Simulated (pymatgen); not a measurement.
# BaHg: powder lines when the lattice is scaled

BaHg in the cubic space group Pm3̄m, a = 4.179 Å (computed by DFT). Kinematic patterns for X-rays of 0.4138 Å, computed for this cell and for copies with all axes scaled by −2.0 % and +2.0 %.

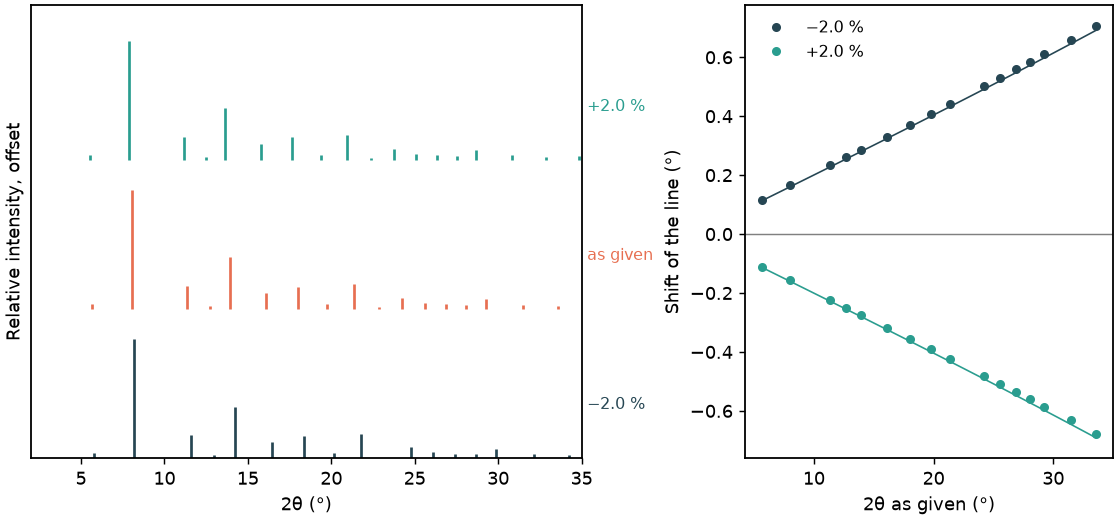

When every axis shrinks by 2.0 %, (100) at 5.68° moves by 0.12° and (530) at 33.56° by 0.71°. Differentiating Bragg's law gives Δ(2θ) = −2 tan θ · Δd/d (the curves on the right), so the same strain shifts lines at high angles most. That's why lattice constants are best taken from them. The run says nothing on whether this crystal structure is the stable one.

Wall times of the underlying runs (pymatgen, X-ray powder pattern, BaHg): 3 runs, 2.8 to 3.5 s each, on 1 thread of Arm Neoverse N1, shared host.
